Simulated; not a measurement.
# Geometry relaxation of ScF3 (part 1 of 3)

The run: geometry relaxation of ScF3 (R-3c, 8 atoms in the cell). Method and program: DFT, PBE, plane waves, PAW, no spin polarisation.

The structure derives from a Materials Project entry.

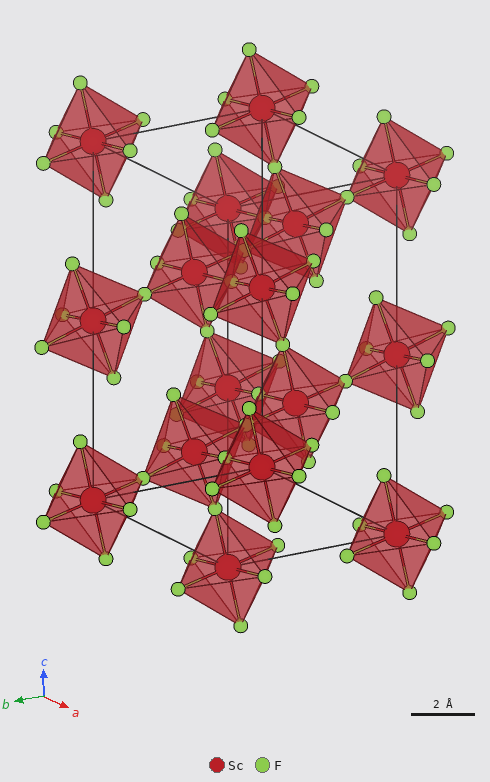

Fig. 1: The starting structure (polyhedral view of the cell 3 times as large as that of the calculation, set on its symmetry axes, seen at an oblique angle; polyhedra are completed across the faces of the cell). An atom can appear more than once, as a periodic image.

**The input**
```yaml
crystal:
  lattice:
    - [2.8514083214, 1.646261362, 4.653357898]
    - [-2.8514083214, 1.646261362, 4.653357898]
    - [0.0, -3.2925227239, 4.653357898]
  atoms:
    - { symbol: Sc, position: [0.5, 0.5, 0.5] }
    - { symbol: Sc, position: [0.0, 0.0, 0.0] }
    - { symbol: F, position: [0.72658453, 0.25, 0.77341547] }
    - { symbol: F, position: [0.25, 0.77341547, 0.72658453] }
    - { symbol: F, position: [0.77341547, 0.72658453, 0.25] }
    - { symbol: F, position: [0.27341547, 0.75, 0.22658453] }
    - { symbol: F, position: [0.75, 0.22658453, 0.27341547] }
    - { symbol: F, position: [0.22658453, 0.27341547, 0.75] }
kpoints:
  mp_grid: { grid: [6, 6, 6] }
hamiltonian:
  xc: pbe
scf:
  occupations: { method: fermi_dirac, width: 0.02 }
relax:
  f_tol: 0.005
  cell: {}
output:
  write_density: true
  write_potential: true
  elf: true
  volumetric_format: npy
```

Machine: 4 threads of Intel Xeon (Granite Rapids), 32 GiB of memory available, shared host.

Command:
```bash
dft run input.yaml --threads 4 --pin off --max-ram 5529MiB --backend cpu --events-out ev --progress --plain --runs-dir out
```

**Log**
```
Engine: dft, x86_64-unknown-linux-gnu
Pseudopotentials: kind: paw
Pseudopotential: Sc, paw, valence charge 11, recommended cutoff 420 eV (normal), Sc.paw
Pseudopotential: F, paw, valence charge 7, recommended cutoff 420 eV (normal), F.paw
Functional definition: PBE
  parameter kappa = 0.804
  parameter beta = 0.06672455060314922
  exchange = pbe_x(kappa = kappa, mu = beta*pi^2/3)
  correlation = pbe_c(beta = beta)
Crystal: 8 atoms, lattice volume = 131.062 Å³
Basis set: ecut = 420 eV, 2637 PW (Γ), exchange–correlation on 80×80×80 points (8 copies of the dense FFT grid, shifted against one another)
Bands: 40, of which v1, the nominal top of the filled ones, is band 32 counted from 1 (31 counted from 0)
Symmetry: 12 space group operations
Space group: R-3c (ITA 167), of the structure as read, at distance tolerance 5.1e-5 Å
k-points: 32 of 216
Non-local potential: Sc, projectors of the file, l = 0: 3, l = 1: 2, l = 2: 3, l = 3: 1
Non-local potential: F, projectors of the file, l = 0: 2, l = 1: 2, l = 2: 1
PAW form: soft (Blöchl's): semilocal exchange-correlation on the pseudo side does not see the compensation charge
PAW one-centre angular grid: Sc, 590 points (default); XC on 64 Gauss nodes
PAW one-centre angular grid: F, 110 points (default); XC on 64 Gauss nodes
Initial density: superposition of atomic densities (neutral atoms: chi_scale 0, normalization atom), corrected by the library's trained network
Initial wavefunctions: pseudopotential atomic-orbital guess
Functional: x = pbe(κ = 0.804, μ = 0.2195149727645171), c = pbe(β = 0.06672455060314922)
SCF iter   1: F=—  HF=-9136.910366 eV  |F-HF|=—  |Δ(HF+E_count)|=         —  Δρ=5.15e-4  dr2=9.84e-5  ethr=1.77e-3  ⟨swp⟩=5.0  Hψ=4954  notcnv=0
preconditioner: auto → Resta (q_TF=auto, 2.421 Å⁻¹)  ε∞=3.2  [insulator: Δε(μ)=6.256 eV  Ē_g=17.059 eV  σ=0.020 eV  W_gap=1.00  n_scr=26 (ndim 8)  ℏωp=25.1 eV  f_vac=0.294  D(μ)=0.00/eV (n_scr^D=0)  ε∞_Penn≈3.2]
SCF iter   2: F=—  HF=-9136.910479 eV  |F-HF|=—  |Δ(HF+E_count)|=   1.13e-4  Δρ=2.87e-4  dr2=3.85e-5  ethr=1.54e-7  ⟨swp⟩=2.6  Hψ=2760  notcnv=0  defer=10
SCF iter   3: F=—  HF=-9136.910708 eV  |F-HF|=—  |Δ(HF+E_count)|=   2.29e-4  Δρ=1.73e-4  dr2=2.60e-5  ethr=6.02e-8  ⟨swp⟩=2.0  Hψ=1995  notcnv=0  defer=10
SCF iter   4: F=—  HF=-9136.910701 eV  |F-HF|=—  |Δ(HF+E_count)|=   6.87e-6  Δρ=3.95e-5  dr2=1.36e-6  ethr=4.06e-8  ⟨swp⟩=2.0  Hψ=1803  notcnv=0  defer=10
SCF iter   5: F=—  HF=-9136.910703 eV  |F-HF|=—  |Δ(HF+E_count)|=   1.47e-6  Δρ=2.00e-5  dr2=2.58e-7  ethr=2.12e-9  ⟨swp⟩=2.0  Hψ=1995  notcnv=0  defer=10
SCF iter   6: F=-9136.910703 eV  HF=-9136.910703 eV  |F-HF|=4.08e-8  |Δ(HF+E_count)|=   6.42e-8  Δρ=8.51e-6  dr2=4.73e-8  ethr=1.56e-10  ⟨swp⟩=7.0  Hψ=6917  notcnv=0
SCF 1 converged in 6 iterations: F = -9136.910703 eV  dr2 = 4.73e-8
  greatest PAW one-centre occupation: 0.998 electrons in one spin orbital (limit 2), on the Sc atom at site 1 (counted from 0), in its partial waves of l = 0
relax step   1: F+E_penalty+E_count = -9136.91070253 eV  Δ(F+E_penalty+E_count) = +0.000e0 eV  max|allowed force component| = 9.887e-3 eV/Å  Δτ_max = 0.0000 Å  P = +1.595 GPa  Ω = 131.062 Å³  (6 SCF iters, dr2 threshold 1.00e-7 eV, accepted)
Crystal: 8 atoms, lattice volume = 132.613 Å³
Initial density: handed on by an earlier stage of this run
Initial wavefunctions: those handed on with the density
iter 1 solved again at ethr=3.44e-6 eV; its pass at ethr=3.10e-3 eV (dr2=2.20e-3 eV) is discarded
SCF iter   1: F=—  HF=-9136.916600 eV  |F-HF|=—  |Δ(HF+E_count)|=         —  Δρ=1.01e-3  dr2=2.23e-3  ethr=3.44e-6  ⟨swp⟩=1.3  Hψ=5709  notcnv=0
preconditioner: auto → Resta (q_TF=auto, 2.416 Å⁻¹)  ε∞=3.2  [insulator: Δε(μ)=6.240 eV  Ē_g=17.005 eV  σ=0.020 eV  W_gap=1.00  n_scr=26 (ndim 8)  ℏωp=25.0 eV  f_vac=0.299  D(μ)=0.00/eV (n_scr^D=0)  ε∞_Penn≈3.2]
SCF iter   2: F=—  HF=-9136.915812 eV  |F-HF|=—  |Δ(HF+E_count)|=   7.88e-4  Δρ=5.04e-4  dr2=5.91e-4  ethr=3.44e-6  ⟨swp⟩=2.0  Hψ=2088  notcnv=0
SCF iter   3: F=—  HF=-9136.915342 eV  |F-HF|=—  |Δ(HF+E_count)|=   4.70e-4  Δρ=2.04e-4  dr2=5.74e-5  ethr=9.24e-7  ⟨swp⟩=2.2  Hψ=1958  notcnv=0
SCF iter   4: F=—  HF=-9136.915323 eV  |F-HF|=—  |Δ(HF+E_count)|=   1.91e-5  Δρ=1.44e-4  dr2=2.34e-5  ethr=8.97e-8  ⟨swp⟩=2.1  Hψ=2038  notcnv=0
SCF iter   5: F=—  HF=-9136.915314 eV  |F-HF|=—  |Δ(HF+E_count)|=   9.05e-6  Δρ=2.97e-5  dr2=1.00e-6  ethr=3.66e-8  ⟨swp⟩=2.0  Hψ=1971  notcnv=0
SCF iter   6: F=-9136.915312 eV  HF=-9136.915312 eV  |F-HF|=6.38e-8  |Δ(HF+E_count)|=   1.27e-6  Δρ=3.47e-6  dr2=1.86e-8  ethr=1.25e-9  ⟨swp⟩=7.9  Hψ=7358  notcnv=0
SCF 2 converged in 6 iterations: F = -9136.915312 eV  dr2 = 1.86e-8
  greatest PAW one-centre occupation: 0.998 electrons in one spin orbital (limit 2), on the Sc atom at site 0 (counted from 0), in its partial waves of l = 0
relax step   2: F+E_penalty+E_count = -9136.91531236 eV  Δ(F+E_penalty+E_count) = -4.610e-3 eV  max|allowed force component| = 3.361e-3 eV/Å  Δτ_max = 0.0031 Å  P = +0.416 GPa  Ω = 132.613 Å³  energy of the carried Pulay correction = -5.125e-3 eV  (6 SCF iters, dr2 threshold 8.00e-7 eV, accepted)
Crystal: 8 atoms, lattice volume = 133.225 Å³
iter 1 solved again at ethr=6.70e-7 eV; its pass at ethr=3.10e-3 eV (dr2=4.29e-4 eV) is discarded
SCF iter   1: F=—  HF=-9136.914589 eV  |F-HF|=—  |Δ(HF+E_count)|=         —  Δρ=4.95e-4  dr2=3.49e-4  ethr=6.70e-7  ⟨swp⟩=2.0  Hψ=5712  notcnv=0
preconditioner: auto → Resta (q_TF=auto, 2.414 Å⁻¹)  ε∞=3.2  [insulator: Δε(μ)=6.188 eV  Ē_g=16.955 eV  σ=0.020 eV  W_gap=1.00  n_scr=26 (ndim 8)  ℏωp=24.9 eV  f_vac=0.299  D(μ)=0.00/eV (n_scr^D=0)  ε∞_Penn≈3.2]
SCF iter   2: F=—  HF=-9136.914274 eV  |F-HF|=—  |Δ(HF+E_count)|=   3.15e-4  Δρ=2.48e-4  dr2=9.07e-5  ethr=5.46e-7  ⟨swp⟩=2.4  Hψ=1676  notcnv=0
SCF iter   3: F=—  HF=-9136.914240 eV  |F-HF|=—  |Δ(HF+E_count)|=   3.37e-5  Δρ=9.30e-5  dr2=1.09e-5  ethr=1.42e-7  ⟨swp⟩=2.0  Hψ=1844  notcnv=0
SCF iter   4: F=—  HF=-9136.914237 eV  |F-HF|=—  |Δ(HF+E_count)|=   3.22e-6  Δρ=4.81e-5  dr2=3.09e-6  ethr=1.71e-8  ⟨swp⟩=2.2  Hψ=2008  notcnv=0
SCF iter   5: F=-9136.914236 eV  HF=-9136.914236 eV  |F-HF|=2.13e-7  |Δ(HF+E_count)|=   1.30e-6  Δρ=1.06e-5  dr2=1.46e-7  ethr=7.82e-10  ⟨swp⟩=6.0  Hψ=8078  notcnv=0
SCF 3 converged in 5 iterations: F = -9136.914236 eV  dr2 = 1.46e-7
relax step   3: F+E_penalty+E_count = -9136.91423561 eV  Δ(F+E_penalty+E_count) = +1.077e-3 eV  max|allowed force component| = 7.704e-3 eV/Å  Δτ_max = 0.0042 Å  P = -0.009 GPa  Ω = 133.225 Å³  energy of the carried Pulay correction = -7.129e-3 eV  (5 SCF iters, dr2 threshold 5.01e-7 eV, accepted)
Crystal: 8 atoms, lattice volume = 133.618 Å³
iter 1 solved again at ethr=6.88e-6 eV; its pass at ethr=3.10e-3 eV (dr2=4.40e-3 eV) is discarded
SCF iter   1: F=—  HF=-9136.913833 eV  |F-HF|=—  |Δ(HF+E_count)|=         —  Δρ=3.76e-3  dr2=4.59e-3  ethr=6.88e-6  ⟨swp⟩=2.0  Hψ=5467  notcnv=0
preconditioner: auto → Resta (q_TF=auto, 2.413 Å⁻¹)  ε∞=3.2  [insulator: Δε(μ)=6.164 eV  Ē_g=16.949 eV  σ=0.020 eV  W_gap=1.00  n_scr=26 (ndim 8)  ℏωp=24.9 eV  f_vac=0.301  D(μ)=0.00/eV (n_scr^D=0)  ε∞_Penn≈3.2]
SCF iter   2: F=—  HF=-9136.914356 eV  |F-HF|=—  |Δ(HF+E_count)|=   5.24e-4  Δρ=1.86e-3  dr2=1.20e-3  ethr=6.88e-6  ⟨swp⟩=1.1  Hψ=1283  notcnv=0
SCF iter   3: F=—  HF=-9136.914919 eV  |F-HF|=—  |Δ(HF+E_count)|=   5.63e-4  Δρ=2.37e-4  dr2=5.35e-5  ethr=1.87e-6  ⟨swp⟩=2.2  Hψ=2042  notcnv=0
SCF iter   4: F=—  HF=-9136.914664 eV  |F-HF|=—  |Δ(HF+E_count)|=   2.55e-4  Δρ=2.03e-4  dr2=3.36e-5  ethr=8.35e-8  ⟨swp⟩=2.0  Hψ=2048  notcnv=0
SCF iter   5: F=—  HF=-9136.914655 eV  |F-HF|=—  |Δ(HF+E_count)|=   8.32e-6  Δρ=3.07e-5  dr2=2.43e-7  ethr=5.25e-8  ⟨swp⟩=2.0  Hψ=1969  notcnv=0
SCF iter   6: F=—  HF=-9136.914657 eV  |F-HF|=—  |Δ(HF+E_count)|=   1.98e-6  Δρ=3.59e-6  dr2=1.43e-8  ethr=3.80e-10  ⟨swp⟩=2.0  Hψ=1955  notcnv=0
SCF iter   7: F=-9136.914657 eV  HF=-9136.914657 eV  |F-HF|=6.00e-10  |Δ(HF+E_count)|=   2.39e-8  Δρ=6.21e-7  dr2=2.75e-10  ethr=5.80e-12  ⟨swp⟩=7.0  Hψ=6351  notcnv=0
SCF 4 converged in 7 iterations: F = -9136.914657 eV  dr2 = 2.75e-10
relax step   4: F+E_penalty+E_count = -9136.91465736 eV  Δ(F+E_penalty+E_count) = -4.218e-4 eV  max|allowed force component| = 4.277e-3 eV/Å  Δτ_max = 0.0480 Å  P = +0.008 GPa  Ω = 133.618 Å³  energy of the carried Pulay correction = -8.410e-3 eV  (7 SCF iters, dr2 threshold 3.71e-9 eV, accepted)
Crystal: 8 atoms, lattice volume = 134.176 Å³
Basis set: ecut = 420 eV, 2685 PW (Γ), exchange–correlation on 80×80×80 points (8 copies of the dense FFT grid, shifted against one another)
iter 1 solved again at ethr=1.28e-5 eV; its pass at ethr=3.10e-3 eV (dr2=8.18e-3 eV) is discarded
SCF iter   1: F=—  HF=-9136.912044 eV  |F-HF|=—  |Δ(HF+E_count)|=         —  Δρ=4.97e-3  dr2=8.16e-3  ethr=1.28e-5  ⟨swp⟩=1.5  Hψ=5476  notcnv=0
preconditioner: auto → Resta (q_TF=auto, 2.412 Å⁻¹)  ε∞=3.1  [insulator: Δε(μ)=6.151 eV  Ē_g=16.937 eV  σ=0.020 eV  W_gap=1.00  n_scr=26 (ndim 8)  ℏωp=24.8 eV  f_vac=0.303  D(μ)=0.00/eV (n_scr^D=0)  ε∞_Penn≈3.1]
SCF iter   2: F=—  HF=-9136.912891 eV  |F-HF|=—  |Δ(HF+E_count)|=   8.47e-4  Δρ=2.45e-3  dr2=2.13e-3  ethr=1.28e-5  ⟨swp⟩=1.2  Hψ=1285  notcnv=0
SCF iter   3: F=—  HF=-9136.913868 eV  |F-HF|=—  |Δ(HF+E_count)|=   9.77e-4  Δρ=4.05e-4  dr2=1.47e-4  ethr=3.33e-6  ⟨swp⟩=2.8  Hψ=2121  notcnv=0
SCF iter   4: F=—  HF=-9136.913886 eV  |F-HF|=—  |Δ(HF+E_count)|=   1.82e-5  Δρ=2.21e-4  dr2=4.39e-5  ethr=2.29e-7  ⟨swp⟩=2.0  Hψ=2048  notcnv=0
SCF iter   5: F=—  HF=-9136.913600 eV  |F-HF|=—  |Δ(HF+E_count)|=   2.86e-4  Δρ=7.18e-5  dr2=4.41e-6  ethr=6.87e-8  ⟨swp⟩=2.8  Hψ=2096  notcnv=0
SCF iter   6: F=—  HF=-9136.913602 eV  |F-HF|=—  |Δ(HF+E_count)|=   1.19e-6  Δρ=1.48e-5  dr2=2.21e-7  ethr=6.89e-9  ⟨swp⟩=2.1  Hψ=1825  notcnv=0
SCF iter   7: F=—  HF=-9136.913602 eV  |F-HF|=—  |Δ(HF+E_count)|=   5.89e-8  Δρ=2.23e-6  dr2=5.14e-9  ethr=3.46e-10  ⟨swp⟩=2.1  Hψ=1910  notcnv=0
SCF iter   8: F=-9136.913602 eV  HF=-9136.913602 eV  |F-HF|=1.22e-10  |Δ(HF+E_count)|=   1.97e-9  Δρ=1.54e-7  dr2=4.89e-11  ethr=1.00e-12  ⟨swp⟩=4.9  Hψ=6586  notcnv=0
SCF 5 converged in 8 iterations: F = -9136.913602 eV  dr2 = 4.89e-11
relax step   5: F+E_penalty+E_count = -9136.91360174 eV  Δ(F+E_penalty+E_count) = +1.056e-3 eV  max|allowed force component| = 1.094e-3 eV/Å  Δτ_max = 0.0633 Å  P = -0.217 GPa  Ω = 134.176 Å³  energy of the carried Pulay correction = -1.022e-2 eV  (8 SCF iters, accepted)
Crystal: 8 atoms, lattice volume = 133.922 Å³
iter 1 solved again at ethr=1.21e-7 eV; its pass at ethr=3.10e-3 eV (dr2=7.72e-5 eV) is discarded
SCF iter   1: F=—  HF=-9136.914918 eV  |F-HF|=—  |Δ(HF+E_count)|=         —  Δρ=1.85e-4  dr2=6.01e-5  ethr=1.21e-7  ⟨swp⟩=2.1  Hψ=5531  notcnv=0
preconditioner: auto → Resta (q_TF=auto, 2.412 Å⁻¹)  ε∞=3.2  [insulator: Δε(μ)=6.146 eV  Ē_g=16.941 eV  σ=0.020 eV  W_gap=1.00  n_scr=26 (ndim 8)  ℏωp=24.9 eV  f_vac=0.302  D(μ)=0.00/eV (n_scr^D=0)  ε∞_Penn≈3.2]
SCF iter   2: F=—  HF=-9136.914618 eV  |F-HF|=—  |Δ(HF+E_count)|=   2.99e-4  Δρ=9.33e-5  dr2=1.61e-5  ethr=9.39e-8  ⟨swp⟩=3.0  Hψ=2179  notcnv=0
SCF iter   3: F=—  HF=-9136.914612 eV  |F-HF|=—  |Δ(HF+E_count)|=   5.92e-6  Δρ=3.29e-5  dr2=1.56e-6  ethr=2.52e-8  ⟨swp⟩=2.1  Hψ=1934  notcnv=0
SCF iter   4: F=—  HF=-9136.914612 eV  |F-HF|=—  |Δ(HF+E_count)|=   4.24e-7  Δρ=2.30e-5  dr2=6.11e-7  ethr=2.44e-9  ⟨swp⟩=2.2  Hψ=2030  notcnv=0
SCF iter   5: F=-9136.914612 eV  HF=-9136.914612 eV  |F-HF|=4.32e-8  |Δ(HF+E_count)|=   2.25e-7  Δρ=5.21e-6  dr2=2.91e-8  ethr=2.00e-10  ⟨swp⟩=6.0  Hψ=7635  notcnv=0
SCF 6 converged in 5 iterations: F = -9136.914612 eV  dr2 = 2.91e-8
relax step   6: F+E_penalty+E_count = -9136.91461160 eV  Δ(F+E_penalty+E_count) = -1.010e-3 eV  max|allowed force component| = 7.701e-4 eV/Å  Δτ_max = 0.0008 Å  P = -0.030 GPa  Ω = 133.922 Å³  energy of the carried Pulay correction = -9.400e-3 eV  (5 SCF iters, dr2 threshold 1.28e-7 eV, accepted)
Crystal: 8 atoms, lattice volume = 133.887 Å³
iter 1 solved again at ethr=7.79e-8 eV; its pass at ethr=3.10e-3 eV (dr2=4.99e-5 eV) is discarded
SCF iter   1: F=—  HF=-9136.915034 eV  |F-HF|=—  |Δ(HF+E_count)|=         —  Δρ=3.90e-4  dr2=5.04e-5  ethr=7.79e-8  ⟨swp⟩=2.2  Hψ=5508  notcnv=0
preconditioner: auto → Resta (q_TF=auto, 2.412 Å⁻¹)  ε∞=3.2  [insulator: Δε(μ)=6.154 eV  Ē_g=16.947 eV  σ=0.020 eV  W_gap=1.00  n_scr=26 (ndim 8)  ℏωp=24.9 eV  f_vac=0.301  D(μ)=0.00/eV (n_scr^D=0)  ε∞_Penn≈3.2]
SCF iter   2: F=—  HF=-9136.914760 eV  |F-HF|=—  |Δ(HF+E_count)|=   2.75e-4  Δρ=1.92e-4  dr2=1.31e-5  ethr=7.79e-8  ⟨swp⟩=1.0  Hψ=1280  notcnv=0
SCF iter   3: F=—  HF=-9136.914768 eV  |F-HF|=—  |Δ(HF+E_count)|=   8.95e-6  Δρ=1.97e-5  dr2=3.85e-7  ethr=2.04e-8  ⟨swp⟩=2.0  Hψ=2048  notcnv=0
SCF iter   4: F=—  HF=-9136.914767 eV  |F-HF|=—  |Δ(HF+E_count)|=   1.23e-6  Δρ=3.69e-6  dr2=1.20e-8  ethr=6.02e-10  ⟨swp⟩=2.9  Hψ=2341  notcnv=0
SCF iter   5: F=-9136.914767 eV  HF=-9136.914767 eV  |F-HF|=7.61e-9  |Δ(HF+E_count)|=   6.46e-9  Δρ=3.16e-6  dr2=8.76e-9  ethr=1.74e-11  ⟨swp⟩=7.0  Hψ=6522  notcnv=0
SCF 7 converged in 5 iterations: F = -9136.914767 eV  dr2 = 8.76e-9
relax step   7: F+E_penalty+E_count = -9136.91476725 eV  Δ(F+E_penalty+E_count) = -1.556e-4 eV  max|allowed force component| = 4.886e-4 eV/Å  Δτ_max = 0.0049 Å  P = +0.000 GPa  Ω = 133.887 Å³  energy of the carried Pulay correction = -9.284e-3 eV  (5 SCF iters, dr2 threshold 1.11e-8 eV, accepted)
Crystal: 8 atoms, lattice volume = 133.900 Å³
iter 1 solved again at ethr=2.86e-7 eV; its pass at ethr=3.10e-3 eV (dr2=1.83e-4 eV) is discarded
```

The PBE relaxation behind this (8 atoms in its input) took 14 s on 4 threads of Intel Xeon 6975P-C (Granite Rapids). The machine was shared, so the time is rough. The program was a development build.
